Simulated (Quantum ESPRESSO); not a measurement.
**Projected density-of-states run, with input and output: YMgF3 (part 1 of 2)**

YMgF3 (Pm-3m, 5 atoms in the cell), computed with Kohn-Sham DFT of a periodic cell, OLYP, unnamed-code NC SR PBE, no spin polarisation (Quantum ESPRESSO 7.5).

The structure was made by swapping elements on the sites of another compound; it need not be a known phase.

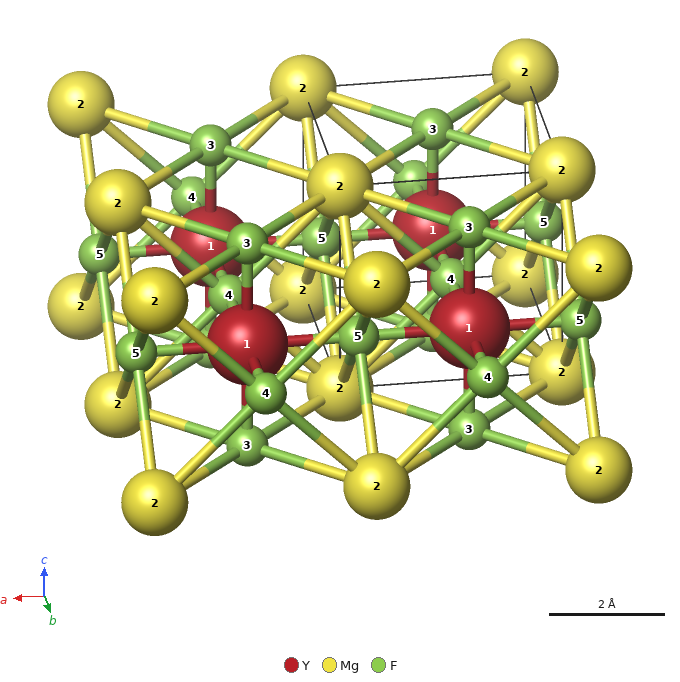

The input geometry (ball-and-stick view of the cell of the calculation, repeated 2 × 2 × 1, seen at an oblique angle; atoms are numbered from 1 in the order of the input). An atom can appear more than once, as a periodic image.

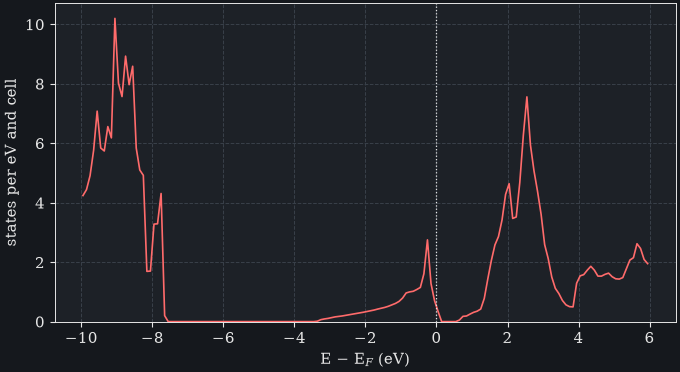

Density of states from the levels on the mesh of the run, whose fine structure reflects that mesh, with energies from the Fermi level of the run. At the top of the window the curve may fall because the computed bands end.

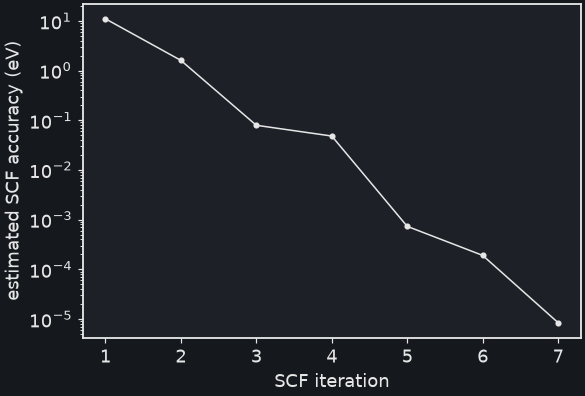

Convergence of the self-consistent field: estimated SCF accuracy against the iteration. The field takes 7 iterations in all.

The input that produced these results follows, with the program's output.

### Input file
```
&CONTROL
  calculation = 'scf'
  prefix = 'pwscf'
  outdir = './tmp'
  pseudo_dir = './pseudo'
  tprnfor = .true.
  tstress = .true.
  disk_io = 'low'
/
&SYSTEM
  ibrav = 0
  nat = 5
  ntyp = 3
  ecutwfc = 97
  nbnd = 30
  input_dft = 'XC-000I-000I-110L-131L-000I-000I'
  occupations = 'smearing'
  smearing = 'fd'
  degauss = 0.00734986
  tot_charge = 0.1
/
&ELECTRONS
  conv_thr = 1d-06
  electron_maxstep = 120
  mixing_beta = 0.5
  diagonalization = 'rmm-davidson'
/
ATOMIC_SPECIES
Y     88.9058 Y.upf
Mg    24.3050 Mg.upf
F     18.9984 F.upf
CELL_PARAMETERS bohr
   7.4436477211    0.0000000000    0.0000000000
   0.0000000000    7.4436477211    0.0000000000
   0.0000000000    0.0000000000    7.4436477211
ATOMIC_POSITIONS bohr
Y      3.7218238606    3.7218238606    3.7218238606
Mg     0.0000000000    0.0000000000    0.0000000000
F      3.7218238606    3.7218238606    0.0000000000
F      3.7218238606    0.0000000000    3.7218238606
F      0.0000000000    3.7218238606    3.7218238606
K_POINTS automatic
7 7 7 0 0 0
```

### File nscf.in
```
&CONTROL
  calculation = 'nscf'
  prefix = 'pwscf'
  outdir = './tmp'
  pseudo_dir = './pseudo'
  disk_io = 'low'
/
&SYSTEM
  ibrav = 0
  nat = 5
  ntyp = 3
  ecutwfc = 97
  nbnd = 30
  input_dft = 'XC-000I-000I-110L-131L-000I-000I'
  occupations = 'tetrahedra_opt'
  tot_charge = 0.1
/
&ELECTRONS
  conv_thr = 1d-08
  electron_maxstep = 120
  mixing_beta = 0.5
  diagonalization = 'rmm-davidson'
/
ATOMIC_SPECIES
Y     88.9058 Y.upf
Mg    24.3050 Mg.upf
F     18.9984 F.upf
CELL_PARAMETERS bohr
   7.4436477211    0.0000000000    0.0000000000
   0.0000000000    7.4436477211    0.0000000000
   0.0000000000    0.0000000000    7.4436477211
ATOMIC_POSITIONS bohr
Y      3.7218238606    3.7218238606    3.7218238606
Mg     0.0000000000    0.0000000000    0.0000000000
F      3.7218238606    3.7218238606    0.0000000000
F      3.7218238606    0.0000000000    3.7218238606
F      0.0000000000    3.7218238606    3.7218238606
K_POINTS automatic
11 11 11 0 0 0
```

### File projwfc.in
```
&PROJWFC
  prefix = 'pwscf'
  outdir = './tmp'
  filpdos = 'p'
  Emin = -2
  Emax = 23
  DeltaE = 0.05
/
```

Launch command:
```bash
OMP_NUM_THREADS=1 pw.x -in pw.in > pw.out
OMP_NUM_THREADS=1 pw.x -in nscf.in > nscf.out
OMP_NUM_THREADS=1 projwfc.x -in projwfc.in > projwfc.out
```

### Log
```
This program is part of the open-source Quantum ESPRESSO suite
     for quantum simulation of materials; please cite
         "P. Giannozzi et al., J. Phys.:Condens. Matter 21 395502 (2009);
         "P. Giannozzi et al., J. Phys.:Condens. Matter 29 465901 (2017);
         "P. Giannozzi et al., J. Chem. Phys. 152 154105 (2020);
          URL
     in publications or presentations arising from this work. More details at

     IMPORTANT: XC functional enforced from input :
     Exchange-correlation= XC-000I-000I-110L-131L-000I-000I
                           (   0   0 110 131   0   0   0)
     Any further DFT definition will be discarded
     Please, verify this is what you really want

     Message from routine setup:
     using ibrav=0 with symmetry is DISCOURAGED, use correct ibrav instead

     G-vector sticks info
     --------------------
     sticks:   dense  smooth     PW     G-vecs:    dense   smooth      PW
     Sum        1709    1709    489                52971    52971    8121

     Using Slab Decomposition

     bravais-lattice index     =            0
     lattice parameter (alat)  =       7.4436  a.u.
     unit-cell volume          =     412.4368 (a.u.)^3
     number of atoms/cell      =            5
     number of atomic types    =            3
     number of electrons       =        41.90
     number of Kohn-Sham states=           30
     kinetic-energy cutoff     =      97.0000  Ry
     charge density cutoff     =     388.0000  Ry
     scf convergence threshold =      1.0E-06
     mixing beta               =       0.5000
     number of iterations used =            8  plain     mixing
     Exchange-correlation= XC-000I-000I-110L-131L-000I-000I
                           (   0   0 110 131   0   0   0)

     celldm(1)=   7.443648  celldm(2)=   0.000000  celldm(3)=   0.000000
     celldm(4)=   0.000000  celldm(5)=   0.000000  celldm(6)=   0.000000

     crystal axes: (cart. coord. in units of alat)
               a(1) = (   1.000000   0.000000   0.000000 )
               a(2) = (   0.000000   1.000000   0.000000 )
               a(3) = (   0.000000   0.000000   1.000000 )

     reciprocal axes: (cart. coord. in units 2 pi/alat)
               b(1) = (  1.000000  0.000000  0.000000 )
               b(2) = (  0.000000  1.000000  0.000000 )
               b(3) = (  0.000000  0.000000  1.000000 )

     PseudoPot. # 1 for Y  read from file:
     Y.upf
     Pseudo is Norm-conserving + core correction, Zval = 11.0
    unnamed make-channels, of a published file: Generated using ONCVPSP code by D. R.
     Using radial grid of 1766 points,  6 beta functions with:
                l(1) =   0
                l(2) =   0
                l(3) =   1
                l(4) =   1
                l(5) =   2
                l(6) =   2

     PseudoPot. # 2 for Mg read from file:
     Mg.upf
     Pseudo is Norm-conserving, Zval = 10.0
    unnamed make-channels, of a published file: Generated using ONCVPSP code by D. R.
     Using radial grid of 1510 points,  4 beta functions with:
                l(1) =   0
                l(2) =   0
                l(3) =   1
                l(4) =   1

     PseudoPot. # 3 for F  read from file:
     F.upf
     Pseudo is Norm-conserving + core correction, Zval =  7.0
    unnamed make-channels, of a published file: Generated using ONCVPSP code by D. R.
     Using radial grid of  832 points,  5 beta functions with:
                l(1) =   0
                l(2) =   0
                l(3) =   1
                l(4) =   1
                l(5) =   2

     atomic species   valence    mass     pseudopotential
     Y                11.00    88.90580     Y ( 1.00)
     Mg               10.00    24.30500     Mg( 1.00)
     F                 7.00    18.99840     F ( 1.00)

     48 Sym. Ops., with inversion, found

   Cartesian axes

     site n.     atom                  positions (alat units)
         1        Y      tau(   1) = (   0.5000000   0.5000000   0.5000000  )
         2        Mg     tau(   2) = (   0.0000000   0.0000000   0.0000000  )
         3        F      tau(   3) = (   0.5000000   0.5000000   0.0000000  )
         4        F      tau(   4) = (   0.5000000   0.0000000   0.5000000  )
         5        F      tau(   5) = (   0.0000000   0.5000000   0.5000000  )

     number of k points=    20  Fermi-Dirac smearing, width (Ry)=  0.0073
                       cart. coord. in units 2pi/alat
        k(    1) = (   0.0000000   0.0000000   0.0000000), wk =   0.0058309
        k(    2) = (   0.0000000   0.0000000   0.1428571), wk =   0.0349854
        k(    3) = (   0.0000000   0.0000000   0.2857143), wk =   0.0349854
        k(    4) = (   0.0000000   0.0000000   0.4285714), wk =   0.0349854
        k(    5) = (   0.0000000   0.1428571   0.1428571), wk =   0.0699708
        k(    6) = (   0.0000000   0.1428571   0.2857143), wk =   0.1399417
        k(    7) = (   0.0000000   0.1428571   0.4285714), wk =   0.1399417
        k(    8) = (   0.0000000   0.2857143   0.2857143), wk =   0.0699708
        k(    9) = (   0.0000000   0.2857143   0.4285714), wk =   0.1399417
        k(   10) = (   0.0000000   0.4285714   0.4285714), wk =   0.0699708
        k(   11) = (   0.1428571   0.1428571   0.1428571), wk =   0.0466472
        k(   12) = (   0.1428571   0.1428571   0.2857143), wk =   0.1399417
        k(   13) = (   0.1428571   0.1428571   0.4285714), wk =   0.1399417
        k(   14) = (   0.1428571   0.2857143   0.2857143), wk =   0.1399417
        k(   15) = (   0.1428571   0.2857143   0.4285714), wk =   0.2798834
        k(   16) = (   0.1428571   0.4285714   0.4285714), wk =   0.1399417
        k(   17) = (   0.2857143   0.2857143   0.2857143), wk =   0.0466472
        k(   18) = (   0.2857143   0.2857143   0.4285714), wk =   0.1399417
        k(   19) = (   0.2857143   0.4285714   0.4285714), wk =   0.1399417
        k(   20) = (   0.4285714   0.4285714   0.4285714), wk =   0.0466472

     Dense  grid:    52971 G-vectors     FFT dimensions: (  48,  48,  48)

     WARNING: libxc functional with ID  110 depends
      on external parameters: check the user_guide of
      QE if you need to modify them or to check their
      default values.

     WARNING: libxc functional with ID  131 depends
      on external parameters: check the user_guide of
      QE if you need to modify them or to check their
      default values.

     Initial potential from superposition of free atoms

     starting charge      41.9947, renormalised to      41.9000
     Starting wfcs are   27 randomized atomic wfcs +    3 random wfcs

     Self-consistent Calculation

     iteration #  1     ecut=    97.00 Ry     beta= 0.50
     Davidson diagonalization with overlap
     ethr =  1.00E-02,  avg # of iterations =  5.7

     total energy              =    -351.75223623 Ry
     estimated scf accuracy    <       0.83610570 Ry

     iteration #  2     ecut=    97.00 Ry     beta= 0.50
     Davidson diagonalization with overlap
     ethr =  2.00E-03,  avg # of iterations =  2.4

     total energy              =    -351.98979019 Ry
     estimated scf accuracy    <       0.11760881 Ry

     iteration #  3     ecut=    97.00 Ry     beta= 0.50
     RMM-DIIS diagonalization
     ethr =  2.81E-04,  avg # of iterations =  2.7

     total energy              =    -352.01110021 Ry
     estimated scf accuracy    <       0.00580799 Ry

     iteration #  4     ecut=    97.00 Ry     beta= 0.50
     RMM-DIIS diagonalization
     ethr =  1.39E-05,  avg # of iterations =  4.0

     total energy              =    -352.01366766 Ry
     estimated scf accuracy    <       0.00351697 Ry

     iteration #  5     ecut=    97.00 Ry     beta= 0.50
     Davidson diagonalization with overlap
     ethr =  8.39E-06,  avg # of iterations =  8.3

     total energy              =    -352.01451808 Ry
     estimated scf accuracy    <       0.00005366 Ry

     iteration #  6     ecut=    97.00 Ry     beta= 0.50
     RMM-DIIS diagonalization
     ethr =  1.28E-07,  avg # of iterations =  3.1

     total energy              =    -352.01452690 Ry
     estimated scf accuracy    <       0.00001418 Ry

     iteration #  7     ecut=    97.00 Ry     beta= 0.50
     RMM-DIIS diagonalization
     ethr =  3.39E-08,  avg # of iterations =  3.1

     End of self-consistent calculation

          k = 0.0000 0.0000 0.0000 (  6667 PWs)   bands (ev):

   -64.7782 -31.6233 -31.5599 -31.5599 -31.5599 -15.5392 -15.5392 -15.2020
   -12.3000 -12.3000 -12.3000   3.4264   3.4264   3.4264   3.7343   3.7343
     3.7343   4.9561   4.9561   4.9561   9.2847  13.9616  13.9616  13.9616
    17.0737  17.0737  18.5894  18.5894  19.5088  19.5096

          k = 0.0000 0.0000 0.1429 (  6683 PWs)   bands (ev):

   -64.7782 -31.6169 -31.5599 -31.5599 -31.5580 -15.8941 -15.5377 -15.2844
   -12.2940 -12.2940 -11.6328   3.3196   3.3839   3.3839   3.6790   3.6790
     3.6947   4.3160   4.9571   4.9571   9.6140  14.0074  14.1942  14.1942
    16.3082  17.2937  18.7157  18.7157  19.0300  19.4800

          k = 0.0000 0.0000 0.2857 (  6663 PWs)   bands (ev):

   -64.7782 -31.6044 -31.5598 -31.5598 -31.5517 -16.5517 -15.5342 -15.3028
   -12.2805 -12.2805 -10.3761   2.8890   3.1497   3.2360   3.2360   3.6076
     3.6185   3.6185   4.9593   4.9593  10.4573  14.1147  14.6823  14.6823
    14.8791  17.8563  19.1633  19.1634  19.3666  20.3157

          k = 0.0000 0.0000 0.4286 (  6628 PWs)   bands (ev):

   -64.7782 -31.5969 -31.5598 -31.5598 -31.5440 -16.9570 -15.5315 -15.3026
   -12.2696 -12.2696  -9.4171   1.8085   2.9638   3.0937   3.0937   3.5394
     3.6037   3.6037   4.9612   4.9612  11.5079  13.5239  14.2057  15.0264
    15.0264  18.4956  19.1134  19.8656  19.8658  21.3776

          k = 0.0000 0.1429 0.1429 (  6679 PWs)   bands (ev):
```

Cost: the Quantum ESPRESSO run behind this (5 atoms in its input) needed 56 s (wall time) on one thread of AMD EPYC 9R45 (Zen 5). The host was shared, so the time is rough.
